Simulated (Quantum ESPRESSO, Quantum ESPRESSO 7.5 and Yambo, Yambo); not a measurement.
# Quasiparticle gap of ZrS2 (P-3m1) in Yambo

Aim: the G0W0 gap of ZrS2 (P-3m1) on PBE, step by step.

Main program and level: Quantum ESPRESSO 7.5 and Yambo 5.3.0; PBE and many-body steps on it, plane waves.

**What was measured.**

- Gap 1.68 eV: fundamental indirect gap, quoted from earlier experiment; bulk crystal (quoted in “Stress-Tuned Optical Transitions in Layered 1T-MX2 (M= Hf, Zr, Sn; X= S, Se) Crystals”, 2022, arxiv:2210.12074).

Report form: the programs' logs are mostly left out.

**1. Starting point**

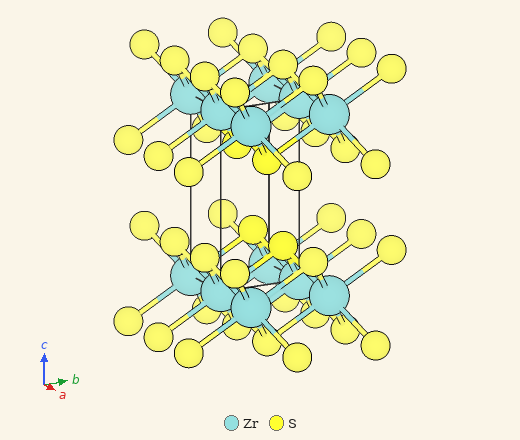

The starting structure, seen slightly off an axis (zirconium light teal, sulfur yellow). 2×1×1 cells are drawn. Some periodic images of atoms are drawn too.

The cell and positions are those that the Materials Project relaxed with its own functionals (PBE, PBE+U or r2SCAN), kept fixed.

**2. Ground state**

This step: Quantum ESPRESSO 7.5; DFT, PBE, plane waves, norm-conserving pseudopotentials.

The ground-state density comes first.

File pw.in:

```
&control
  calculation = 'scf'
  prefix = 'x'
  outdir = 'o'
  pseudo_dir = 'pseudo'
/
&system
  ibrav = 0
  nat = 3
  ntyp = 2
  ecutwfc = 58.0
  nbnd = 17
  force_symmorphic = .true.
/
&electrons
  conv_thr = 1e-10
  electron_maxstep = 80
  mixing_beta = 0.5
/
ATOMIC_SPECIES
  Zr 91.224 Zr.upf
  S 32.06 S.upf
CELL_PARAMETERS angstrom
  3.6913825498 0.0000000000 0.0000000000
  -1.8456912749 3.1968310632 0.0000000000
  0.0000000000 0.0000000000 6.0410770100
ATOMIC_POSITIONS crystal
  Zr 0.0000000000 0.0000000000 0.0000000000
  S 0.6666666667 0.3333333333 0.7620900300
  S 0.3333333333 0.6666666667 0.2379099700
K_POINTS automatic
  6 6 4 0 0 0
```

On the command line:

```
OMP_NUM_THREADS=1 mpirun -n 4 pw.x -nk 4 -in pw.in > pw.out
```

It took 9.4 s on 4 MPI ranks of Arm Neoverse V1, shared host; peak memory 0.26 GiB; 37 s of CPU time.

This step gave:

```
total energy               : -1982.7689 eV
gap                        : 1.069 eV
k of the valence top       : 0, 0, 0
k of the conduction bottom : 0, -0.5, -0.5
least direct gap           : 1.628 eV
```

The gap is indirect, with the least direct gap 0.56 eV higher.

**3. Bands along the symmetry lines**

The cheap functional maps the bands first; the places of the edges decide which points the dearer methods must see.

File pw.in:

```
&control
  calculation = 'bands'
  prefix = 'x'
  outdir = 'o'
  pseudo_dir = 'pseudo'
/
&system
  ibrav = 0
  nat = 3
  ntyp = 2
  ecutwfc = 58.0
  nbnd = 18
  force_symmorphic = .true.
/
&electrons
  conv_thr = 1e-9
  electron_maxstep = 80
  diago_full_acc = .true.
  diago_thr_init = 5e-6
/
ATOMIC_SPECIES
  Zr 91.224 Zr.upf
  S 32.06 S.upf
CELL_PARAMETERS angstrom
  3.6913825498 0.0000000000 0.0000000000
  -1.8456912749 3.1968310632 0.0000000000
  0.0000000000 0.0000000000 6.0410770100
ATOMIC_POSITIONS crystal
  Zr 0.0000000000 0.0000000000 0.0000000000
  S 0.6666666667 0.3333333333 0.7620900300
  S 0.3333333333 0.6666666667 0.2379099700
K_POINTS crystal
  75
  0.00000000 0.00000000 0.00000000 1
  0.06250000 0.00000000 0.00000000 1
  0.12500000 0.00000000 0.00000000 1
  0.18750000 0.00000000 0.00000000 1
  0.25000000 0.00000000 0.00000000 1
  0.31250000 0.00000000 0.00000000 1
  0.37500000 0.00000000 0.00000000 1
  0.43750000 0.00000000 0.00000000 1
  0.50000000 0.00000000 0.00000000 1
  0.47916667 0.04166667 0.00000000 1
  0.45833333 0.08333333 0.00000000 1
  0.43750000 0.12500000 0.00000000 1
  0.41666666 0.16666666 0.00000000 1
  0.39583333 0.20833333 0.00000000 1
  0.37500000 0.25000000 0.00000000 1
  0.35416666 0.29166666 0.00000000 1
  0.33333333 0.33333333 0.00000000 1
  0.29166666 0.29166666 0.00000000 1
  0.25000000 0.25000000 0.00000000 1
  0.20833333 0.20833333 0.00000000 1
  0.16666666 0.16666666 0.00000000 1
  0.12500000 0.12500000 0.00000000 1
  0.08333333 0.08333333 0.00000000 1
  0.04166667 0.04166667 0.00000000 1
  0.00000000 0.00000000 0.00000000 1
  0.00000000 0.00000000 0.06250000 1
  0.00000000 0.00000000 0.12500000 1
  0.00000000 0.00000000 0.18750000 1
  0.00000000 0.00000000 0.25000000 1
  0.00000000 0.00000000 0.31250000 1
  0.00000000 0.00000000 0.37500000 1
  0.00000000 0.00000000 0.43750000 1
  0.00000000 0.00000000 0.50000000 1
  0.06250000 0.00000000 0.50000000 1
  0.12500000 0.00000000 0.50000000 1
  0.18750000 0.00000000 0.50000000 1
  0.25000000 0.00000000 0.50000000 1
  0.31250000 0.00000000 0.50000000 1
  0.37500000 0.00000000 0.50000000 1
  0.43750000 0.00000000 0.50000000 1
  0.50000000 0.00000000 0.50000000 1
  0.47916667 0.04166667 0.50000000 1
  0.45833333 0.08333333 0.50000000 1
  0.43750000 0.12500000 0.50000000 1
  0.41666666 0.16666666 0.50000000 1
  0.39583333 0.20833333 0.50000000 1
  0.37500000 0.25000000 0.50000000 1
  0.35416666 0.29166666 0.50000000 1
  0.33333333 0.33333333 0.50000000 1
  0.29166666 0.29166666 0.50000000 1
  0.25000000 0.25000000 0.50000000 1
  0.20833333 0.20833333 0.50000000 1
  0.16666666 0.16666666 0.50000000 1
  0.12500000 0.12500000 0.50000000 1
  0.08333333 0.08333333 0.50000000 1
  0.04166667 0.04166667 0.50000000 1
  0.00000000 0.00000000 0.50000000 1
  0.50000000 0.00000000 0.50000000 1
  0.50000000 0.00000000 0.43750000 1
  0.50000000 0.00000000 0.37500000 1
  0.50000000 0.00000000 0.31250000 1
  0.50000000 0.00000000 0.25000000 1
  0.50000000 0.00000000 0.18750000 1
  0.50000000 0.00000000 0.12500000 1
  0.50000000 0.00000000 0.06250000 1
  0.50000000 -0.00000000 0.00000000 1
  0.33333333 0.33333333 0.50000000 1
  0.33333333 0.33333333 0.43750000 1
  0.33333333 0.33333333 0.37500000 1
  0.33333333 0.33333333 0.31250000 1
  0.33333333 0.33333333 0.25000000 1
  0.33333333 0.33333333 0.18750000 1
  0.33333333 0.33333333 0.12500000 1
  0.33333333 0.33333333 0.06250000 1
  0.33333333 0.33333333 0.00000000 1
```

Elapsed: 8.5 s, on 4 MPI ranks; peak memory 0.22 GiB.

Numbers from this step:

```
gap                        : 1.023 eV
k of the valence top       : 0.125, 0, 0
k of the conduction bottom : 0.5, 0, 0.5
least direct gap           : 1.628 eV
```

The gap is 1.023 eV, −0.046 eV from the run before at this level.

The electronic bands at the labelled points (eV, zero at the top of the highest filled band):

```
    point  band 9  band 10  band 11  band 12  band 13  band 14  band 15  band 16
        Γ   -2.77    -0.09    -0.09    -0.05     1.58     1.58     2.42     5.00
        M   -2.45    -2.35    -1.65    -1.17     1.19     3.23     3.49     5.67
        K   -3.26    -1.98    -1.98    -1.42     2.19     3.18     3.18     4.99
        Γ   -2.77    -0.09    -0.09    -0.05     1.58     1.58     2.42     5.00
        A   -2.75    -1.57    -0.18    -0.18     1.56     1.56     2.74     5.28
        L   -2.56    -2.20    -0.97    -0.79     1.02     3.23     3.49     5.29
        H   -3.04    -1.85    -1.75    -1.75     2.29     2.93     2.93     5.50
        A   -2.75    -1.57    -0.18    -0.18     1.56     1.56     2.74     5.28
jump to L   -2.56    -2.20    -0.97    -0.79     1.02     3.23     3.49     5.29
        M   -2.45    -2.35    -1.65    -1.17     1.19     3.23     3.49     5.67
jump to H   -3.04    -1.85    -1.75    -1.75     2.29     2.93     2.93     5.50
        K   -3.26    -1.98    -1.98    -1.42     2.19     3.18     3.18     4.99
```

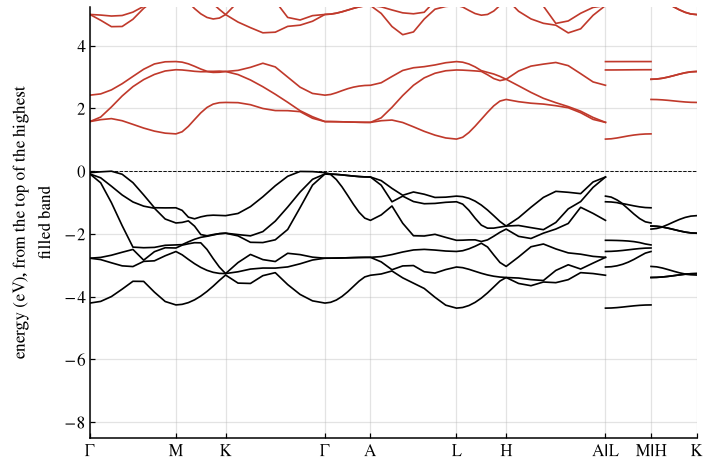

Electronic bands along the path; lines of filled and empty bands in two colours.

**4. Empty states on the mesh, 6×6×4 mesh, 117 bands**

The sums over transitions need many empty states on a uniform mesh; this step solves for them.

File pw.in:

```
&control
  calculation = 'nscf'
  prefix = 'x'
  outdir = 'o'
  pseudo_dir = 'pseudo'
/
&system
  ibrav = 0
  nat = 3
  ntyp = 2
  ecutwfc = 58.0
  nbnd = 117
  force_symmorphic = .true.
/
&electrons
  conv_thr = 1e-9
  electron_maxstep = 80
  diago_full_acc = .true.
  diago_thr_init = 5e-6
/
ATOMIC_SPECIES
  Zr 91.224 Zr.upf
  S 32.06 S.upf
CELL_PARAMETERS angstrom
  3.6913825498 0.0000000000 0.0000000000
  -1.8456912749 3.1968310632 0.0000000000
  0.0000000000 0.0000000000 6.0410770100
ATOMIC_POSITIONS crystal
  Zr 0.0000000000 0.0000000000 0.0000000000
  S 0.6666666667 0.3333333333 0.7620900300
  S 0.3333333333 0.6666666667 0.2379099700
K_POINTS automatic
  6 6 4 0 0 0
```

Wall time 22 s (4 MPI ranks); peak memory 0.34 GiB; 89 s of CPU time.

This step gave:

| Property | Result |
| --- | --- |
| gap | 1.069 eV |
| k of the valence top | 0, 0, 0 |
| k of the conduction bottom | 0, -0.5, -0.5 |
| least direct gap | 1.628 eV |
| k points computed | 24 |
| lowest point of the top converged band, above the valence top | 64.7044 eV |

On this mesh the gap is 1.069 eV.

**5. Conversion and set-up**

This step: Yambo 5.3.0; conversion and set-up on PBE, plane waves, norm-conserving pseudopotentials.

The states are converted to the many-body program's format and the q mesh is built.

On the command line:

```
(cd o/x.save; p2y > p2y.log; mv SAVE ../..); yambo > setup.log
```

**6. Screening and self-energy, 6×6×4 mesh, 117 bands, screening to 122.5 eV**

Now the one-shot GW correction: screening in the RPA, then the self-energy of the levels asked for.

This step: G0W0 on PBE, plane waves, norm-conserving pseudopotentials.

File gw1.in:

```
HF_and_locXC
gw0
dyson
ppa
em1d
rim_cut
RandQpts= 1000000
RandGvec= 1 RL
EXXRLvcs= 58 Ry
VXCRLvcs= 232 Ry
Chimod= "HARTREE"
% BndsRnXp
 1 | 117 |
%
NGsBlkXp= 9 Ry
% LongDrXp
 1 | 1 | 1 |
%
% GbndRnge
 1 | 117 |
%
DysSolver= "n"
ExtendOut
PPAPntXp= 27.21138 eV
% QPkrange
 1 | 1 | 11 | 14 |
 12 | 12 | 11 | 14 |
%
```

On the command line:

```
OMP_NUM_THREADS=1 mpirun -n 4 yambo -F gw1.in -J gw1 -C gw1 > gw1.log
```

This step gave:

- G0W0 gap on the points computed: 2.126 eV
- starting gap on the mesh: 1.069 eV
- k of the valence top: 0, 0, 0
- k of the conduction bottom: 0, -0.5, -0.5
- least direct G0W0 gap on the computed points: 2.881 eV
- Z at the valence top: 0.7730
- Z at the conduction bottom: 0.7893

The gap on the mesh goes from 1.07 eV to 2.13 eV, a correction of +1.06 eV.

Limits: finite bands, cutoff and mesh; no spin-orbit coupling. v1 is the top filled band, c1 the lowest empty one. The levels before and after the correction (eV, zero at the valence-band top of each column):

```
           conduction bottom  valence top
Kohn-Sham               1.07         0.00
     G0W0               2.13         0.00
```

```
                      level  energy (eV)
Kohn-Sham              Γ v2       -0.042
Kohn-Sham              Γ v1        0.000
Kohn-Sham           Γ c1-c2        1.628
Kohn-Sham  (0 -0.5 -0.5) v2       -0.928
Kohn-Sham  (0 -0.5 -0.5) v1       -0.748
Kohn-Sham  (0 -0.5 -0.5) c1        1.069
Kohn-Sham  (0 -0.5 -0.5) c2        3.272
     G0W0              Γ v2       -0.025
     G0W0              Γ v1        0.000
     G0W0           Γ c1-c2        2.881
     G0W0  (0 -0.5 -0.5) v2       -0.993
     G0W0  (0 -0.5 -0.5) v1       -0.799
     G0W0  (0 -0.5 -0.5) c1        2.126
     G0W0  (0 -0.5 -0.5) c2        4.721
```

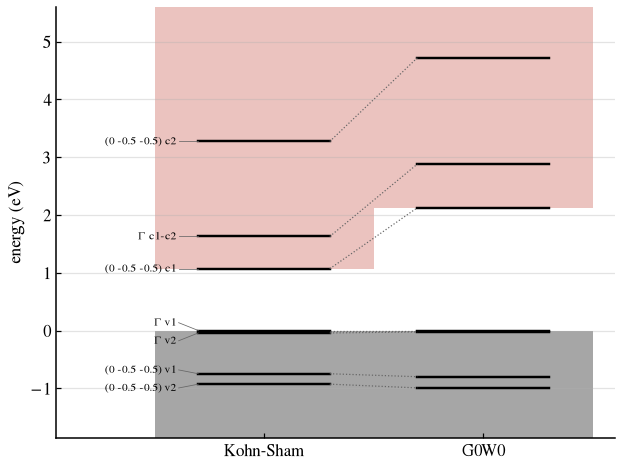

Levels before and after the correction. Shaded: valence and conduction bands.

**7. Where the time went**

Times are wall times on the hardware named with each run, good to a factor of about two.

```
                          step     time  memory (GiB)
                  ground state    9.4 s          0.26
bands along the symmetry lines    8.5 s          0.22
      empty states on the mesh     22 s          0.34
```

**8. What came out**

| Quantity | Value |
| --- | --- |
| PBE gap | 1.02 eV, indirect |
| G0W0 gap on the mesh | 2.13 eV |
| G0W0 gap over the zone (rigid shift) | 2.08 eV |
| GW settings | 6×6×4 mesh, 117 bands, screening to 122.5 eV, Godby-Needs plasmon pole |
| known limits | not at the basis limit; no spin-orbit coupling |

G0W0 moves the gap on the mesh from 1.07 eV to 2.13 eV (+1.06 eV), with Z of 0.77 and 0.79 at the edges. The mesh misses the band edges by 0.05 eV in all; a rigid shift gives 2.08 eV for the zone. Only 2 of the mesh's irreducible points were corrected, so a valley elsewhere could overtake. The dearest step here is «screening and self-energy». Against experiment, by G0W0@PBE: the gap of 2.08 eV lies +0.40 eV from the measured 1.68 eV (indirect, quoted 2022). The calculation has static nuclei and no excitons; a measured gap holds zero-point and thermal motion, which mostly lowers it. Bands and cutoff are finite, so the gap is not at the basis limit. The miss can reach some tenths of an eV and take either sign; the mesh is an error of its own. In the G0W0 run levels were corrected at 2 k points alone, so a gap called «on the mesh» is the least over those, and an edge elsewhere would be missed. The many-body steps are scalar-relativistic: spin-orbit coupling is not in them.

[Paths, hosts, dates, memory and timing lines, banners, echoed tables and standing remarks are left out of the program output.]

[Logs are printed without paths, hosts, clocks, repeated set-up lines and the standing remarks that a program may print on its own settings, such as how far it seeks lower states.]

[Runs of the session that timed out or met a known fault of the program may be left out.]

[Hosts, paths, dates, database ids (printed as entryN), source tags and the programs' standing remarks are cut or masked in the printed files.]
